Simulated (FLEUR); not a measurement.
# Magnetic state of Mn3ZnN from several starts, part 2 of 3

A self-consistent run ends on one state, which hangs on the start. Several orders of Mn3ZnN are started in FLEUR and their energies compared.

FLEUR MaX-R8.1; Wu-Cohen GGA; all-electron FLAPW, Dirac cores, scalar-relativistic bands.

So far. Step 2 (Run 1 (ferro +++)): After 51 cycles the largest moment stands at 2.26 μB.

## (3) Run 2 (ferri ++-)

Another pattern of signs weighs the neighbour shells otherwise.

File inp.xml:

```
<?xml version="1.0" encoding="UTF-8" standalone="no"?>
<fleurInput fleurInputVersion="0.39">
   <comment>
      Mn3ZnN
   </comment>
   <calculationSetup>
      <cutoffs Kmax="4.4" Gmax="13.2" GmaxXC="13.2" numbands="0"/>
      <scfLoop itmax="90" minDistance="0.00002" maxIterBroyd="15" imix="Anderson" alpha="0.02" precondParam="0.0" spinf="2.0" sdNocoIR="T"/>
      <coreElectrons ctail="T" frcor="F" kcrel="0" coretail_lmax="0"/>
      <xcFunctional name="wc" relativisticCorrections="F"/>
      <magnetism jspins="2"/>
      <soc l_soc="F" theta="0.0" phi="0.0" spav="F"/>
      <expertModes spex="0" secvar="F"/>
      <geometryOptimization l_f="F" forcealpha="1.0" forcemix="BFGS" epsdisp="0.00001" epsforce="0.00001"/>
      <ldaU l_linMix="F" mixParam="0.05" spinf="1.0"/>
   </calculationSetup>
   <cell>
      <bzIntegration valenceElectrons="62.0" mode="hist" fermiSmearingEnergy="0.00183747">
         <kPointListSelection listName="default-1"/>
         <xi:include xmlns:xi="http://www.w3.org/2001/XInclude" href="kpts.xml"> </xi:include>
      </bzIntegration>
      <xi:include xmlns:xi="http://www.w3.org/2001/XInclude" href="sym.xml"> </xi:include>
      <bulkLattice scale="1.0">
         <bravaisMatrix>
            <row-1>    7.3737113381891994     0.0000000000000000     0.0000000000000000</row-1>
            <row-2>    0.0000000000000000     7.3737113381891994     0.0000000000000000</row-2>
            <row-3>    0.0000000000000000     0.0000000000000000     7.3737113381891994</row-3>
         </bravaisMatrix>
      </bulkLattice>
   </cell>
   <atomSpecies>
      <species name="Manganese 3.500" element="Mn" atomicNumber="25">
         <mtSphere radius="2.3" gridPoints="761" logIncrement="0.016"/>
         <atomicCutoffs lmax="8" lnonsphr="6"/>
         <electronConfig flipSpins="F">
            <coreConfig>(1s1/2) (2s1/2) (2p1/2) (2p3/2)</coreConfig>
            <valenceConfig>(3s1/2) (3p1/2) (3p3/2) (4s1/2) (3d3/2) (3d5/2)</valenceConfig>
            <stateOccupation state="(3d3/2)" spinUp="1.25" spinDown="0.75"/>
            <stateOccupation state="(3d5/2)" spinUp="3.0" spinDown="0.0"/>
         </electronConfig>
         <energyParameters s="4" p="4" d="3" f="4"/>
         <lo type="SCLO" l="0" n="3" eDeriv="0"/>
         <lo type="SCLO" l="1" n="3" eDeriv="0"/>
      </species>
      <species name="Manganese -3.500" element="Mn" atomicNumber="25">
         <mtSphere radius="2.3" gridPoints="761" logIncrement="0.016"/>
         <atomicCutoffs lmax="8" lnonsphr="6"/>
         <electronConfig flipSpins="F">
            <coreConfig>(1s1/2) (2s1/2) (2p1/2) (2p3/2)</coreConfig>
            <valenceConfig>(3s1/2) (3p1/2) (3p3/2) (4s1/2) (3d3/2) (3d5/2)</valenceConfig>
            <stateOccupation state="(3d3/2)" spinUp="0.75" spinDown="1.25"/>
            <stateOccupation state="(3d5/2)" spinUp="0.0" spinDown="3.0"/>
         </electronConfig>
         <energyParameters s="4" p="4" d="3" f="4"/>
         <lo type="SCLO" l="0" n="3" eDeriv="0"/>
         <lo type="SCLO" l="1" n="3" eDeriv="0"/>
      </species>
      <species name="Zinc (Zn)" element="Zn" atomicNumber="30">
         <mtSphere radius="2.79" gridPoints="923" logIncrement="0.014"/>
         <atomicCutoffs lmax="10" lnonsphr="8"/>
         <electronConfig flipSpins="F">
            <coreConfig>(1s1/2) (2s1/2) (2p1/2) (2p3/2) (3s1/2) (3p1/2) (3p3/2)</coreConfig>
            <valenceConfig>(4s1/2) (3d3/2) (3d5/2)</valenceConfig>
         </electronConfig>
         <energyParameters s="4" p="4" d="3" f="4"/>
      </species>
      <species name="Nitrogen (N)" element="N" atomicNumber="7">
         <mtSphere radius="1.3" gridPoints="431" logIncrement="0.024"/>
         <atomicCutoffs lmax="6" lnonsphr="4"/>
         <electronConfig flipSpins="F">
            <coreConfig>(1s1/2)</coreConfig>
            <valenceConfig>(2s1/2) (2p1/2) (2p3/2)</valenceConfig>
            <stateOccupation state="(2p1/2)" spinUp="0.500000" spinDown="0.500000"/>
            <stateOccupation state="(2p3/2)" spinUp="1.000000" spinDown="1.000000"/>
         </electronConfig>
         <energyParameters s="2" p="2" d="3" f="4"/>
      </species>
   </atomSpecies>
   <atomGroups>
      <atomGroup species="Manganese 3.500">
         <relPos label="                   1">.0000000000 1.000/2.000 1.000/2.000</relPos>
         <relPos label="                   2">1.000/2.000 .0000000000 1.000/2.000</relPos>
         <force calculate="T" relaxXYZ="TTT"/>
      </atomGroup>
      <atomGroup species="Manganese -3.500">
         <relPos label="                   3">1.000/2.000 1.000/2.000 .0000000000</relPos>
         <force calculate="T" relaxXYZ="TTT"/>
      </atomGroup>
      <atomGroup species="Zinc (Zn)">
         <relPos label="                   4">.0000000000 .0000000000 .0000000000</relPos>
         <force calculate="T" relaxXYZ="TTT"/>
      </atomGroup>
      <atomGroup species="Nitrogen (N)">
         <relPos label="                   5">1.000/2.000 1.000/2.000 1.000/2.000</relPos>
         <force calculate="T" relaxXYZ="TTT"/>
      </atomGroup>
   </atomGroups>
   <output dos="F" band="F" slice="F">
      <bandDOS minEnergy="-.5*Htr" maxEnergy="0.5*Htr" sigma="0.015" storeEVData="T"/>
      <plotting iplot="0" polar="F">
         <plot TwoD="T" vec1="  1.0  0.0  0.0" vec2="  0.0  1.0  0.0" vec3="  0.0  0.0  1.0" zero="  0.0  0.0  0.0" file="plot"/>
      </plotting>
      <moessbauerParams electricFieldGradient="F" isomerShift="F" coreHyperfine="F" valenceHyperfine="F"/>
   </output>
</fleurInput>
```

File crystal.txt:

```
Mn3ZnN
&input film=F cartesian=F /
3.90200000000  0.00000000000  0.00000000000
0.00000000000  3.90200000000  0.00000000000
0.00000000000  0.00000000000  3.90200000000
1.8897261246
1.0 1.0 1.0

5
25 0.00000000000  0.50000000000  0.50000000000 : 3.500
25 0.50000000000  0.00000000000  0.50000000000 : 3.500
25 0.50000000000  0.50000000000  0.00000000000 : -3.500
30 0.00000000000  0.00000000000  0.00000000000
7 0.50000000000  0.50000000000  0.50000000000

&kpt div1=8 div2=8 div3=8 gamma=T /
```

Started as:

```sh
> OMP_NUM_THREADS=1 inpgen -f crystal.txt > inpgen.log  # inp.xml is then edited as shown
> OMP_NUM_THREADS=1 mpirun -n 8 fleur_MPI > fleur.log
```

The program printed:

```text
[banner, memory and clock lines left out]
Welcome to FLEUR        (www.flapw.de)
      MaX-Release 8.1          (www.max-centre.eu)

 ========== k-point set info ==========
 Selected k-point list: default-1
 k-point list type: mesh
 0 x 0 x 0
 Number of k points: 80

 ------------Calculation Setup---------------------------
 Number of PE/node        :            8
 Number of OMP-threads    :            1
 k-points in parallel     :            8
 pe's per k-point         :            1
 No of k-point loops      :           10
 Eigenvalue solver        :       lapack
 Number of basis functions:          622
 Approximate size of matrices (H+S) per k-point:         0.006 GB
 Iteration:     1   Distance:      24.35740285 me/bohr^3
 Iteration:     2   Distance:      22.14536038 me/bohr^3
 Iteration:     3   Distance:      12.03363602 me/bohr^3
 Iteration:     4   Distance:       9.71069068 me/bohr^3
 Iteration:     5   Distance:       8.32520827 me/bohr^3
 Iteration:     6   Distance:       7.67647154 me/bohr^3
 Iteration:     7   Distance:       6.30741289 me/bohr^3
 Iteration:     8   Distance:       4.99340875 me/bohr^3
 Iteration:     9   Distance:       3.85550464 me/bohr^3
 Iteration:    10   Distance:       3.51644516 me/bohr^3
[... 49 iterations left out ...]
 Iteration:    60   Distance:       0.00039285 me/bohr^3
 Iteration:    61   Distance:       0.00033169 me/bohr^3
 Iteration:    62   Distance:       0.00023650 me/bohr^3
 Iteration:    63   Distance:       0.00018407 me/bohr^3
 Iteration:    64   Distance:       0.00018393 me/bohr^3
 Iteration:    65   Distance:       0.00010695 me/bohr^3
 Iteration:    66   Distance:       0.00007039 me/bohr^3
 Iteration:    67   Distance:       0.00006924 me/bohr^3
 Iteration:    68   Distance:       0.00003380 me/bohr^3
 Iteration:    69   Distance:       0.00001627 me/bohr^3

 ********************************************************************
 Run finished successfully
 Stop message:
   all done
 ********************************************************************

--- out.xml (last complete iteration) ---
<iteration numberForCurrentRun="   69" overallNumber="   69">
         [... left out ...]
         <bandgap value="0.0016831359" units="eV"/>
         <sumValenceSingleParticleEnergies value="-29.4727366752" units="Htr"/>
         <FermiEnergy value="0.4259015724" units="Htr"/>
         <valenceDensity>
            <mtCharges spin="1">
               <mtCharge atomType="1" total="7.8418437" s="1.1496223" p="3.1758534" d="3.4870501" f="0.0216806"/>
               <mtCharge atomType="2" total="5.4598173" s="1.1281757" p="3.1620042" d="1.1373297" f="0.0235729"/>
               <mtCharge atomType="3" total="5.9595851" s="0.4539331" p="0.4736644" d="4.9943548" f="0.0261798"/>
               <mtCharge atomType="4" total="1.4531928" s="0.4828956" p="0.9615228" d="0.0079764" f="0.0007181"/>
            </mtCharges>
            <mtCharges spin="2">
               <mtCharge atomType="1" total="5.9501770" s="1.1326447" p="3.1657875" d="1.6202371" f="0.0230665"/>
               <mtCharge atomType="2" total="8.3058920" s="1.1615626" p="3.1860017" d="3.9295448" f="0.0213117"/>
               <mtCharge atomType="3" total="6.0028901" s="0.4712744" p="0.5105737" d="4.9868377" f="0.0241167"/>
               <mtCharge atomType="4" total="1.4746506" s="0.4843617" p="0.9816448" d="0.0078785" f="0.0006920"/>
            </mtCharges>
            <spinDependentCharge spin="1" total="31.4289620" interstitial="2.8726794" mtSpheres="28.5562826"/>
            <spinDependentCharge spin="2" total="30.5710380" interstitial="2.8872513" mtSpheres="27.6837867"/>
            <totalCharge value="62.0000000000"/>
         </valenceDensity>
         [... left out ...]
         <magneticMomentsInMTSpheres units="muBohr">
            <globalMagMoment atomType="1" vec="0.00000   0.00000   1.89167"/>
            <localMagMoment atomType="1" vec="0.00000   0.00000   1.89167"/>
            <globalMagMoment atomType="2" vec="0.00000   0.00000  -2.84607"/>
            <localMagMoment atomType="2" vec="0.00000   0.00000  -2.84607"/>
            <globalMagMoment atomType="3" vec="0.00000   0.00000  -0.04330"/>
            <localMagMoment atomType="3" vec="0.00000   0.00000  -0.04330"/>
            <globalMagMoment atomType="4" vec="0.00000   0.00000  -0.02146"/>
            <localMagMoment atomType="4" vec="0.00000   0.00000  -0.02146"/>
         </magneticMomentsInMTSpheres>
         [... left out ...]
         <totalEnergy value="    -5325.2113517914" units="Htr">
            <sumOfEigenvalues value="    -3058.2629090454">
               <coreElectrons value="-3028.7901723703"/>
               <valenceElectrons value="-29.4727366752"/>
            </sumOfEigenvalues>
            <densityCoulombPotentialIntegral value="-8154.7020071258"/>
            <densityEffectivePotentialIntegral value="-8459.7332373360"/>
            <chargeDenXCDenIntegral value="-233.7574314787"/>
            <FockExchangeEnergyValence value="0.0000000000"/>
            <FockExchangeEnergyCore value="0.0000000000"/>
         [... left out ...]
            <tkbTimesEntropy value="0.0015115304"/>
            <freeEnergy value="-5325.2128633218"/>
            <extrapolationTo0K value="-5325.2121075566"/>
         </totalEnergy>
         <densityConvergence units="me/bohr^3">
            <chargeDensity spin="1" distance="0.0000131843"/>
            <chargeDensity spin="2" distance="0.0000051847"/>
            <overallChargeDensity distance="0.0000116939"/>
            <spinDensity distance="0.0000162685"/>
         </densityConvergence>
      </iteration>
```

It took 3.9 min on 8 MPI ranks of Arm Neoverse V2, shared host; peak memory 0.72 GiB.

Spin moment in the muffin-tin sphere by atom:

| atom | spin moment in the muffin-tin sphere (μB) |
| --- | --- |
| Mn1 | 1.89 |
| Mn2 | 1.89 |
| Mn3 | -2.85 |
| Zn4 | -0.04 |
| N5 | -0.02 |

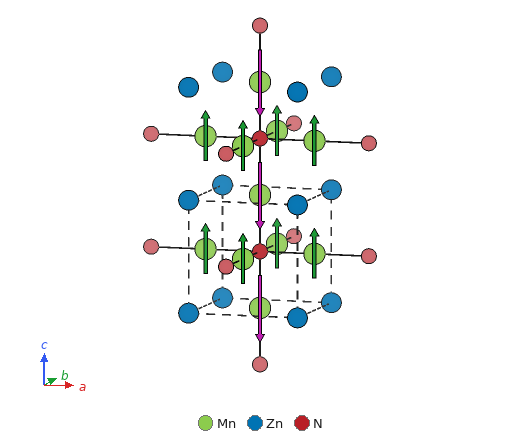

Spin moment in the muffin-tin sphere as arrows, the longest 2.85 μB. Up and down stand for the sign. Arrows give size and sign along the axis of quantisation, drawn up and down the page. The two directions have two colours. 1×1×2 cells are drawn. Some periodic images of atoms are drawn too.

This step gave:

```yaml
free_energy: -144906.4241 eV
program_s_band_gap_on_this_mesh_in_a_metal_only_a_level_spacing: 0.001683 eV
magnetization: 0.8579 μB
final_state: ferrimagnetic
```

It lies 47.4 meV a seeded atom under the first start, and its largest moment is 2.85 μB against 2.26 μB.

## (4) Order 3, typed as no spin polarisation

Without spin polarisation no moment can form, so the difference from the other runs is what forming moments gains.

inp.xml, as its differences from that of step 3:

```diff
@@ -10,3 +10,3 @@
       <xcFunctional name="wc" relativisticCorrections="F"/>
-      <magnetism jspins="2"/>
+      <magnetism jspins="1"/>
       <soc l_soc="F" theta="0.0" phi="0.0" spav="F"/>
@@ -31,3 +31,3 @@
    <atomSpecies>
-      <species name="Manganese 3.500" element="Mn" atomicNumber="25">
+      <species name="Manganese (Mn)" element="Mn" atomicNumber="25">
          <mtSphere radius="2.3" gridPoints="761" logIncrement="0.016"/>
@@ -37,17 +37,4 @@
             <valenceConfig>(3s1/2) (3p1/2) (3p3/2) (4s1/2) (3d3/2) (3d5/2)</valenceConfig>
-            <stateOccupation state="(3d3/2)" spinUp="1.25" spinDown="0.75"/>
-            <stateOccupation state="(3d5/2)" spinUp="3.0" spinDown="0.0"/>
-         </electronConfig>
-         <energyParameters s="4" p="4" d="3" f="4"/>
-         <lo type="SCLO" l="0" n="3" eDeriv="0"/>
-         <lo type="SCLO" l="1" n="3" eDeriv="0"/>
-      </species>
-      <species name="Manganese -3.500" element="Mn" atomicNumber="25">
-         <mtSphere radius="2.3" gridPoints="761" logIncrement="0.016"/>
-         <atomicCutoffs lmax="8" lnonsphr="6"/>
-         <electronConfig flipSpins="F">
-            <coreConfig>(1s1/2) (2s1/2) (2p1/2) (2p3/2)</coreConfig>
-            <valenceConfig>(3s1/2) (3p1/2) (3p3/2) (4s1/2) (3d3/2) (3d5/2)</valenceConfig>
-            <stateOccupation state="(3d3/2)" spinUp="0.75" spinDown="1.25"/>
-            <stateOccupation state="(3d5/2)" spinUp="0.0" spinDown="3.0"/>
+            <stateOccupation state="(3d3/2)" spinUp="1.000000" spinDown="1.000000"/>
+            <stateOccupation state="(3d5/2)" spinUp="1.500000" spinDown="1.500000"/>
          </electronConfig>
@@ -79,8 +66,5 @@
    <atomGroups>
-      <atomGroup species="Manganese 3.500">
+      <atomGroup species="Manganese (Mn)">
          <relPos label="                   1">.0000000000 1.000/2.000 1.000/2.000</relPos>
          <relPos label="                   2">1.000/2.000 .0000000000 1.000/2.000</relPos>
-         <force calculate="T" relaxXYZ="TTT"/>
-      </atomGroup>
-      <atomGroup species="Manganese -3.500">
          <relPos label="                   3">1.000/2.000 1.000/2.000 .0000000000</relPos>
```

File crystal.txt:

```
Mn3ZnN
&input film=F cartesian=F /
3.90200000000  0.00000000000  0.00000000000
0.00000000000  3.90200000000  0.00000000000
0.00000000000  0.00000000000  3.90200000000
1.8897261246
1.0 1.0 1.0

5
25 0.00000000000  0.50000000000  0.50000000000
25 0.50000000000  0.00000000000  0.50000000000
25 0.50000000000  0.50000000000  0.00000000000
30 0.00000000000  0.00000000000  0.00000000000
7 0.50000000000  0.50000000000  0.50000000000

&kpt div1=8 div2=8 div3=8 gamma=T /
```

The program printed:

```text
[banner, memory and clock lines left out]
Welcome to FLEUR        (www.flapw.de)
      MaX-Release 8.1          (www.max-centre.eu)

 ========== k-point set info ==========
 Selected k-point list: default-1
 k-point list type: mesh
 0 x 0 x 0
 Number of k points: 40

 [... set-up left out ...]
 Iteration:     1   Distance:      23.81557642 me/bohr^3
 Iteration:     2   Distance:      21.43711031 me/bohr^3
 Iteration:     3   Distance:      10.48762035 me/bohr^3
 Iteration:     4   Distance:       9.26924120 me/bohr^3
 Iteration:     5   Distance:       6.05007304 me/bohr^3
[...]
<FermiEnergy value="0.4147732763" units="Htr"/>
         [... left out ...]
         <totalEnergy value="    -5325.1817675849" units="Htr">
            <sumOfEigenvalues value="    -3058.9795179698">
               <coreElectrons value="-3029.2856738534"/>
               <valenceElectrons value="-29.6938441164"/>
            </sumOfEigenvalues>
         [... left out ...]
            <freeEnergy value="-5325.1850388493"/>
            <extrapolationTo0K value="-5325.1834032171"/>
         </totalEnergy>
         <densityConvergence units="me/bohr^3">
            <chargeDensity spin="1" distance="0.0000167576"/>
         </densityConvergence>
      </iteration>
```

Run time: 24 s. Hardware: 8 MPI ranks; peak memory 0.5 GiB.

This step gave:

- free energy: -144905.6669 eV
- program's band gap on this mesh (in a metal only a level spacing): 0.01114 eV
- final state: non-magnetic (no spin polarisation)

It lies 205 meV a seeded atom over the first start.

(Continued in part 3 of 3.)

[Logs and program files are shortened in this print: banners, set-up blocks, solver, clock and traceback lines can be left out without a mark of their own.]

[Logs are printed without paths, hosts, clocks, repeated set-up lines and the standing remarks that a program may print on its own settings, such as how far it seeks lower states.]

[Hosts, paths, dates, database ids (printed as entryN), source tags and the programs' standing remarks are cut or masked in the printed files.]

[Where a cell is said to come from a database of computed structures, the database is the Materials Project.]
